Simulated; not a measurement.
# Phonons of KBr

KBr in the cubic space group Fm3̄m, with a = 6.372 Å. Frequencies computed with LDA by density-functional perturbation theory on 4 × 4 × 4 wavevectors (a plane-wave cutoff of 420 eV and 8 × 8 × 8 k-points), at the computed lattice constants. The density of states beside it is slightly smoothed.

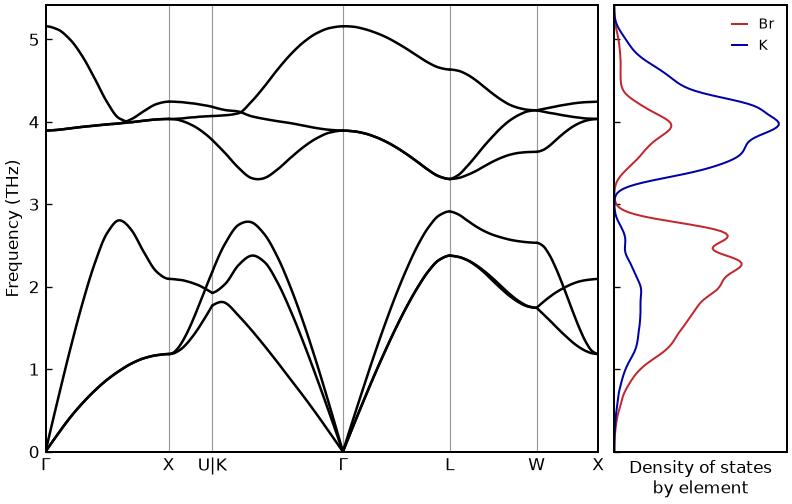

**What is the widest gap in the spectrum on these lines?** It runs from 2.91 to 3.31 THz, with three branches below it.

**What do the slopes of the acoustic branches at Γ tell?** The slopes of the acoustic branches next to Γ give speeds of sound towards X of 1.4 km/s for the two transverse waves and 4.0 km/s for the longitudinal one.

**How many atoms does the primitive cell hold, judging by the number of branches?** Two: there are 6 branches, three for each atom.

**What is the highest frequency on the path, in THz and in meV?** 5.16 THz, which is 21.3 meV.

The LO–TO splitting is included. It puts the highest mode at Γ, approached from X, at 5.16 THz; without it all modes there would lie at 3.90 THz or below.

Measured cost: 81 s on 4 threads of Intel Xeon Platinum 8375C at 2.90GHz (Ice Lake), shared host (DFPT phonons, LDA, KBr, 2 atoms, k-mesh 8×8×8, cutoff 420 eV, q-mesh 4×4×4).
